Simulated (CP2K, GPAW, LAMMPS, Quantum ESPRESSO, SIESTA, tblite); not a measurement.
**Running amorphous carbon (123 atoms) with CP2K**

How do the settings of CP2K change the result for amorphous carbon (123 atoms)? A plane-wave run serves as the yardstick.

Program: CP2K 2026.2. Level of theory: the method is named at each step. Results are calculated unless marked as measured.

**1. The starting structure**

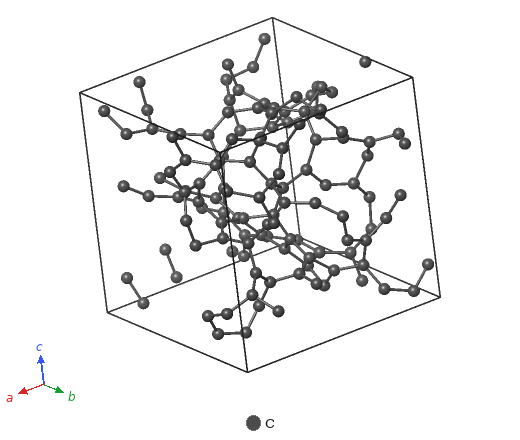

The cell as given, from a free direction (carbon dark grey). Bonds to atoms that aren't drawn are left out. Some periodic images of atoms are drawn too.

The cell holds 123 atoms: 123 C. Its edges and angles: a = 11.143 Å, b = 11.143 Å, c = 11.143 Å, α = 90.0°, β = 90.0°, γ = 90.0°. 123 atoms (123 C) placed at random at 1.77 g/cm³, melted at 6000 K for 10 ps at fixed volume with the LCBOP (Los and Fasolino, Phys. Rev. B 68, 024107 (2003)). Quenched from 6000 K to 500 K at 120 K/ps and fixed volume, held 5 ps, then minimised at fixed cell.

The yardstick, on the same geometry:

* method: Kohn-Sham DFT, PBE, SSSP efficiency 1.3.0 pseudopotentials, plane waves (Quantum ESPRESSO 7.5); sssp-pbe-1.3.0-efficiency, cutoffs 45/360 Ry, Γ point
* r.m.s. force component: 1.346 eV/Å
* longest force: 5.589 eV/Å
* pressure: -9.254 GPa
* time: 2.8 min on 4 MPI ranks of Arm Neoverse V1, shared host
* CPU time: 11 min

**2. PBE, DZVP-UZH, 450/50 Ry, diagonalisation**

Method: Kohn-Sham DFT, PBE, GTH-PBE pseudopotentials, Gaussian and plane waves, DZVP-MOLOPT (UZH set), diagonalisation.

File input.inp:

```
&GLOBAL
  PROJECT cell
  RUN_TYPE ENERGY_FORCE
  PRINT_LEVEL LOW
&END GLOBAL
&FORCE_EVAL
  METHOD QS
  STRESS_TENSOR ANALYTICAL
  &DFT
    BASIS_SET_FILE_NAME BASIS_MOLOPT_UZH
    POTENTIAL_FILE_NAME POTENTIAL_UZH
    &MGRID
      CUTOFF 450
      REL_CUTOFF 50
    &END MGRID
    &QS
      EPS_DEFAULT 1.0E-12
    &END QS
    &SCF
      SCF_GUESS ATOMIC
      EPS_SCF 5.0E-06
      MAX_SCF 200
      ADDED_MOS 55
      &DIAGONALIZATION
        ALGORITHM STANDARD
      &END DIAGONALIZATION
      &SMEAR ON
        METHOD FERMI_DIRAC
        ELECTRONIC_TEMPERATURE [K] 580
      &END SMEAR
      &MIXING
        METHOD BROYDEN_MIXING
        ALPHA 0.15
        NBROYDEN 12
      &END MIXING
      &PRINT
        &RESTART OFF
        &END RESTART
      &END PRINT
    &END SCF
    &XC
      &XC_FUNCTIONAL PBE
      &END XC_FUNCTIONAL
    &END XC
    &PRINT
      &MULLIKEN ON
      &END MULLIKEN
      &HIRSHFELD ON
        SHAPE_FUNCTION DENSITY
      &END HIRSHFELD
      &MO ON
        EIGENVALUES T
        OCCUPATION_NUMBERS T
        MO_INDEX_RANGE 235 258
        &EACH
          QS_SCF 0
        &END EACH
        ADD_LAST NUMERIC
      &END MO
    &END PRINT
  &END DFT
  &SUBSYS
    &CELL
      A 11.14320 0.00000 0.00000
      B 0.00000 11.14320 0.00000
      C 0.00000 0.00000 11.14320
    &END CELL
    &TOPOLOGY
      COORD_FILE_NAME structure.xyz
      COORD_FILE_FORMAT XYZ
    &END TOPOLOGY
    &KIND C
      BASIS_SET DZVP-MOLOPT-PBE-GTH-q4
      POTENTIAL GTH-PBE-q4
    &END KIND
  &END SUBSYS
  &PRINT
    &FORCES ON
    &END FORCES
    &STRESS_TENSOR ON
    &END STRESS_TENSOR
  &END PRINT
&END FORCE_EVAL
```

File structure.xyz:

```xyz
123

C 6.30627 7.78497 6.99659
C 0.80153 5.44590 9.11536
C 5.25146 7.17265 3.66099
C 10.37911 7.91524 0.80833
C 8.61124 4.97700 6.10959
C 4.53227 8.09353 10.86885
C 1.80910 6.13857 9.91544
C 5.17914 4.66265 3.16979
C 3.56371 3.85477 9.04293
C 7.98522 1.03353 6.02112
C 9.80824 1.08691 0.31335
C 1.39401 11.01650 5.61818
C 1.07888 4.11251 8.68947
C 3.02527 6.31652 9.13174
C 2.92810 7.16931 5.60770
C 9.00616 8.17565 0.48005
C 3.80429 1.33841 8.62941
C 2.62968 8.68913 8.31227
C 0.86460 7.84671 6.57772
C 6.37280 9.26122 2.85756
C 4.27275 9.44264 10.31894
C 8.88213 10.53868 7.92326
C 10.19135 6.30761 7.49269
C 6.38940 3.08243 5.01043
C 8.09442 5.90155 5.12231
C 4.56437 2.33205 2.31177
C 11.04269 8.26157 2.03230
C 7.55788 0.07555 1.98360
C 2.04210 10.54693 4.54977
C 2.79204 10.78695 1.27935
C 5.72159 6.71957 4.93577
C 6.42762 10.69948 2.75906
C 0.04647 3.13815 8.50806
C 10.86406 1.43926 10.50492
C 10.65635 7.44823 9.58393
C 3.17681 10.33487 3.75180
C 9.55529 9.94709 3.05012
C 0.27334 9.79487 8.01452
C 8.03090 8.06924 1.47480
C 0.19189 10.75820 1.63192
C 4.36724 2.41440 10.91354
C 10.02453 2.99407 6.33625
C 7.89117 9.46013 5.93554
C 8.43574 1.00534 11.03021
C 5.26238 2.15387 4.87693
C 10.10599 0.44027 1.51715
C 0.74827 7.21723 2.64963
C 7.49235 4.81442 9.05396
C 7.61894 8.62863 2.68351
C 7.78843 5.93609 8.18111
C 5.27274 7.12173 6.25680
C 10.86117 6.31006 8.73972
C 4.91393 10.59317 11.03522
C 10.79832 7.06869 6.45916
C 5.41203 7.19884 10.11758
C 5.11573 1.65209 3.47178
[... 63 atom lines left out ...]
C 10.00303 9.61346 8.35818
C 4.92050 6.08107 2.76663
C 7.32732 0.37898 0.58959
C 3.37840 9.76880 9.16584
```

Command:

```
$ OMP_NUM_THREADS=1 mpirun -np 4 cp2k.psmp -i input.inp > output.txt
```

Numbers of over 12 decimals in the logs are rounded to 6 here.

Log:

```text
CP2K| version string:                                       CP2K version 2026.2
 CP2K| Input file name                                                 input.inp
 GLOBAL| Basis set file name                                    BASIS_MOLOPT_UZH
 GLOBAL| Potential file name                                       POTENTIAL_UZH
 GLOBAL| Run type                                                   ENERGY_FORCE
 GLOBAL| Total number of message passing processes                             4
 GLOBAL| Number of threads for this process                                    1
 TOTAL NUMBERS AND MAXIMUM NUMBERS
  Total number of            - Atomic kinds:                                   1
                             - Atoms:                                        123
                             - Shell sets:                                   123
                             - Shells:                                       615
                             - Primitive Cartesian functions:                615
                             - Cartesian basis functions:                   1722
                             - Spherical basis functions:                   1599
  Maximum angular momentum of- Orbital basis functions:                        2
                             - Local part of the GTH pseudopotential:          2
                             - Non-local part of the GTH pseudopotential:      0
 SCF PARAMETERS         Density guess:                                    ATOMIC
                        max_scf:                                             200
                        eps_scf:                                        5.00E-06
                        added MOs                                        55    0
                        Mixing method:                            BROYDEN_MIXING
                                                charge density mixing in g-space
                        Smear method:                                FERMI_DIRAC
                        Electronic temperature [K]:                        580.0
                        Electronic temperature [a.u.]:                  1.84E-03
                        Accuracy threshold:                             1.00E-10
 Extrapolation method: initial_guess
 Number of electrons:                                                        492
 Number of occupied orbitals:                                                246
 Number of molecular orbitals:                                               301
 Number of orbital functions:                                               1599
 Number of independent orbital functions:                                   1599
 SCF WAVEFUNCTION OPTIMIZATION
  Step     Update method      Convergence         Total energy    Change
     1 NoMix/Diag. 0.15E+00     0.73944610      -700.6986000243 -7.01E+02
     2 Broy./Diag. 0.15E+00     0.33570853      -649.1961706495  5.15E+01
     3 Broy./Diag. 0.15E+00     0.19472426      -665.0466576847 -1.59E+01
     4 Broy./Diag. 0.15E+00     0.33579871      -684.7710074840 -1.97E+01
[...]
24 Broy./Diag. 0.15E+00     0.00000705      -696.0440086806  2.13E-04
    25 Broy./Diag. 0.15E+00     0.00000384      -696.0439202923  8.84E-05
  *** SCF run converged in    25 steps ***
  Electronic density on regular grids:       -491.9999999999        0.0000000001
  Core density on regular grids:              491.9999999996       -0.0000000004
  Total charge density on r-space grids:       -0.0000000003
  Total charge density g-space grids:          -0.0000000003
  Overlap energy of the core charge distribution:               1.19971e-05
  Self energy of the core charge distribution:              -1639.801167
  Core Hamiltonian energy:                                    503.293994
  Hartree energy:                                             651.229418
  Exchange-correlation energy:                               -210.754614
  Electronic entropic energy:                                  -0.011563
  Fermi energy:                                                 0.119229
  Total energy:                                              -696.043920
  Total energy (extrapolated to T->0):                       -696.038139
 MO| EIGENVALUES AND OCCUPATION NUMBERS
 MO|
 MO|  Index      Eigenvalue [a.u.]        Eigenvalue [eV]             Occupation
 MO|    235               0.095467               2.597795               1.999995
 MO|    236               0.098818               2.688976               1.999970
 MO|    237               0.100386               2.731635               1.999930
[...]
MO|    257               0.148994               4.054342               0.000000
 MO|    258               0.149197               4.059858               0.000000
 MO| Sum:                                                             492.000000
 MO| E(Fermi):            0.119229 a.u.          3.244375 eV
 !-----------------------------------------------------------------------------!
                     Mulliken Population Analysis
 #  Atom  Element  Kind  Atomic population                           Net charge
       1     C        1          4.011677                             -0.011677
       2     C        1          3.963222                              0.036778
       3     C        1          3.990495                              0.009505
[...]
122     C        1          4.005699                             -0.005699
     123     C        1          3.998271                              0.001729
 # Total charge                            492.000000                  0.000000
 !-----------------------------------------------------------------------------!
 !-----------------------------------------------------------------------------!
                           Hirshfeld Charges
  #Atom  Element  Kind  Ref Charge     Population                    Net charge
      1       C      1       4.000          4.010                        -0.010
      2       C      1       4.000          3.990                         0.010
      3       C      1       4.000          3.997                         0.003
[...]
122       C      1       4.000          4.007                        -0.007
    123       C      1       4.000          3.994                         0.006
  Total Charge                                                           -0.000
 !-----------------------------------------------------------------------------!
 ENERGY| Total FORCE_EVAL ( QS ) energy [hartree]           -696.043872
 FORCES| Atomic forces [hartree/bohr]
 FORCES|   Atom     x               y               z               |f|
 FORCES|      1  2.06929724E-02 -1.20236108E-02  2.28797220E-02   3.31096361E-02
 FORCES|      2 -1.25447813E-03  8.32756350E-03  8.01613492E-03   1.16267127E-02
 FORCES|      3  3.79821420E-04 -3.14546615E-02 -1.75893502E-02   3.60406054E-02
[...]
FORCES|    122  2.26075412E-02  8.48100883E-03  3.90743424E-03   2.44600996E-02
 FORCES|    123  8.44834463E-03 -2.13151126E-02  8.93914558E-03   2.46092843E-02
 FORCES| Sum     2.60608030E-05 -2.84614222E-04 -6.39482091E-05
 FORCES| Total atomic force                                       2.92871634E-04
 STRESS| Analytical stress tensor [bar]
 STRESS|                        x                   y                   z
 STRESS|      x       -8.59140686152E+04   3.20197423885E+04   6.89638741577E+03
 STRESS|      y        3.20197423885E+04  -7.16959106129E+04   2.08901426395E+04
 STRESS|      z        6.89638741577E+03   2.08901426395E+04  -9.22453599013E+04
 STRESS| 1/3 Trace                                            -8.32851130431E+04
```

Banners, paths, timers and routine set-up lines are dropped from the logs unmarked, and long logs keep their key lines alone; longer cuts are marked.

Against the reference:

```yaml
r_m_s_force_component: 1.359 eV/Å
r_m_s_difference_of_force_components: 31.15 meV/Å
longest_difference_of_force_vectors: 110.5 meV/Å
force_difference_over_r_m_s_force: 2.315 %
slope_of_forces_against_the_reference_s: 1.009
correlation_of_force_components: 0.9998
pressure: -8.329 GPa
pressure_difference: 0.9252 GPa
```

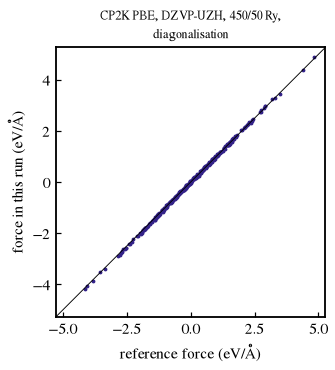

Force components against those of the reference; the line marks equality.

Local excerpt of 10 atoms (numbers count through the whole input) about C98, which bears the longest force; x, y, z are measured from there.

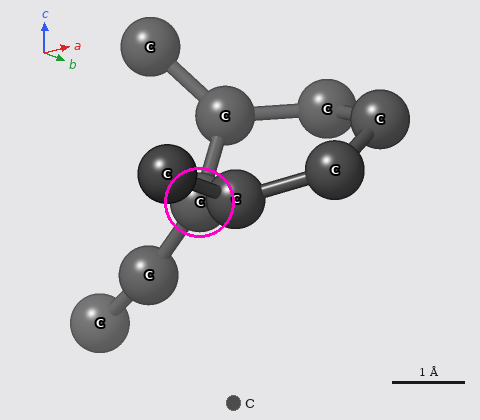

The atoms of the table, within 2.8 Å (arrows a, b, c point along x, y, z); some may hide others; the central atom is ringed.

```tsv
atom	x	y	z	distance (Å)	Hirshfeld charge (e)	Fx	Fy	Fz (eV/Å)
C98	0.00	0.00	0.00	0.00	-0.02	-4.16	1.22	-3.52
C42	-1.12	0.29	-0.80	1.40	0.00	0.19	-0.22	1.57
C58	1.21	-0.69	-0.34	1.43	0.01	2.97	1.83	0.24
C33	0.05	0.44	1.37	1.44	0.00	-0.55	0.03	0.97
C13	1.08	1.41	1.56	2.36	0.01	1.46	-0.07	-1.43
C116	1.12	-2.11	-0.34	2.41	0.00	-0.31	-2.43	-0.39
C71	-0.72	-0.32	2.31	2.44	0.01	0.89	-0.61	1.09
C85	2.48	-0.09	0.02	2.48	0.00	-0.63	-0.36	1.47
C115	-2.40	0.83	-1.14	2.78	-0.02	2.31	-1.86	0.68
C81	2.39	0.98	1.06	2.80	0.00	-0.21	-0.49	-0.29
```

Forces lie 2.3 % from the reference's.

**3. PBE, TZV2P-MOLOPT, 450/50 Ry, diagonalisation**

Method: Kohn-Sham DFT, PBE, GTH-PBE pseudopotentials, Gaussian and plane waves, TZV2P-MOLOPT-GTH, diagonalisation.

input.inp, as its differences from that of step 2:

```diff
@@ -9,4 +9,4 @@
   &DFT
-    BASIS_SET_FILE_NAME BASIS_MOLOPT_UZH
-    POTENTIAL_FILE_NAME POTENTIAL_UZH
+    BASIS_SET_FILE_NAME BASIS_MOLOPT
+    POTENTIAL_FILE_NAME GTH_POTENTIALS
     &MGRID
@@ -67,8 +67,31 @@
     &END CELL
-    &TOPOLOGY
-      COORD_FILE_NAME structure.xyz
-      COORD_FILE_FORMAT XYZ
-    &END TOPOLOGY
+    &COORD
+      C 6.30627 7.78497 6.99659
+      C 0.80153 5.44590 9.11536
+      C 5.25146 7.17265 3.66099
+      C 10.37911 7.91524 0.80833
+      C 8.61124 4.97700 6.10959
+      C 4.53227 8.09353 10.86885
+      C 1.80910 6.13857 9.91544
+      C 5.17914 4.66265 3.16979
+      C 3.56371 3.85477 9.04293
+      C 7.98522 1.03353 6.02112
+      C 9.80824 1.08691 0.31335
+      C 1.39401 11.01650 5.61818
+      C 1.07888 4.11251 8.68947
+      C 3.02527 6.31652 9.13174
+      C 2.92810 7.16931 5.60770
+      C 9.00616 8.17565 0.48005
+      C 3.80429 1.33841 8.62941
+      C 2.62968 8.68913 8.31227
+      C 0.86460 7.84671 6.57772
+      C 6.37280 9.26122 2.85756
+[... 99 atom lines left out ...]
+      C 10.00303 9.61346 8.35818
+      C 4.92050 6.08107 2.76663
+      C 7.32732 0.37898 0.58959
+      C 3.37840 9.76880 9.16584
+    &END COORD
     &KIND C
-      BASIS_SET DZVP-MOLOPT-PBE-GTH-q4
+      BASIS_SET TZV2P-MOLOPT-GTH-q4
       POTENTIAL GTH-PBE-q4
```

Log:

```text
CP2K| version string:                                       CP2K version 2026.2
 CP2K| Input file name                                                 input.inp
 GLOBAL| Basis set file name                                        BASIS_MOLOPT
 GLOBAL| Potential file name                                      GTH_POTENTIALS
 GLOBAL| Run type                                                   ENERGY_FORCE
 GLOBAL| Total number of message passing processes                             4
 GLOBAL| Number of threads for this process                                    1
 TOTAL NUMBERS AND MAXIMUM NUMBERS
  Total number of            - Atomic kinds:                                   1
                             - Atoms:                                        123
[... lines left out ...]
                        Smear method:                                FERMI_DIRAC
[... lines left out ...]
 Number of electrons:                                                        492
[... lines left out ...]
  Step     Update method    Convergence         Total energy    Change
[... lines left out ...]
  *** SCF run converged in    24 steps ***
[... lines left out ...]
  Fermi energy:                                                 0.117752
  Total energy:                                              -696.410562
  Total energy (extrapolated to T->0):                       -696.404692
[... lines left out ...]
 MO| E(Fermi):            0.117752 a.u.          3.204197 eV
[... lines left out ...]
 !-----------------------------------------------------------------------------!
 !-----------------------------------------------------------------------------!
                           Hirshfeld Charges
  #Atom  Element  Kind  Ref Charge     Population                    Net charge
      1       C      1       4.000          4.009                        -0.009
      2       C      1       4.000          3.990                         0.010
      3       C      1       4.000          3.997                         0.003
[...]
122       C      1       4.000          4.007                        -0.007
    123       C      1       4.000          3.995                         0.005
  Total Charge                                                           -0.000
 !-----------------------------------------------------------------------------!
 ENERGY| Total FORCE_EVAL ( QS ) energy [hartree]           -696.410521
 FORCES| Atomic forces [hartree/bohr]
 FORCES|   Atom     x               y               z               |f|
 FORCES|      1  2.02946114E-02 -1.18053861E-02  2.24222725E-02   3.24653153E-02
 FORCES|      2 -9.00392177E-04  7.98005578E-03  7.47642319E-03   1.09721876E-02
 FORCES|      3  3.29506104E-04 -3.10501565E-02 -1.79580586E-02   3.58707772E-02
[...]
FORCES|    122  2.25601918E-02  7.71402892E-03  3.95314800E-03   2.41680755E-02
 FORCES|    123  8.22837913E-03 -2.07758777E-02  9.20573048E-03   2.41679290E-02
 FORCES| Sum     1.83426170E-05 -2.61154038E-04 -5.13572079E-05
 FORCES| Total atomic force                                       2.66787267E-04
 STRESS| Analytical stress tensor [bar]
 STRESS|                        x                   y                   z
 STRESS|      x       -9.37049089376E+04   3.24666315341E+04   6.62241484150E+03
 STRESS|      y        3.24666315341E+04  -7.93547782565E+04   2.06341624819E+04
 STRESS|      z        6.62241484150E+03   2.06341624819E+04  -9.94754348794E+04
 STRESS| 1/3 Trace                                            -9.08450406912E+04
```

Against the reference:

| Item | Value |
| --- | --- |
| r.m.s. force component | 1.339 eV/Å |
| r.m.s. difference of force components | 13.99 meV/Å |
| longest difference of force vectors | 45.3 meV/Å |
| force difference over r.m.s. force | 1.04 % |
| slope of forces against the reference's | 0.9951 |
| correlation of force components | 1 |
| pressure | -9.085 GPa |
| pressure difference | 0.1692 GPa |

Against the first run (2.3 %), the force difference from the reference is 1.0 %, with 2706 basis functions against 1599; this set comes with other potentials too, so the change isn't the basis's alone.

[end of part 1 of 3]

[Also dropped from logs without a mark: logging warnings of Python, and SIESTA's first energy breakdown and zero terms.]

[Logs are printed without paths, hosts, clocks, repeated set-up lines and the standing remarks that a program may print on its own settings, such as how far it seeks lower states.]

[Hosts, paths, dates, database ids (printed as entryN), source tags and the programs' standing remarks are cut or masked in the printed files.]
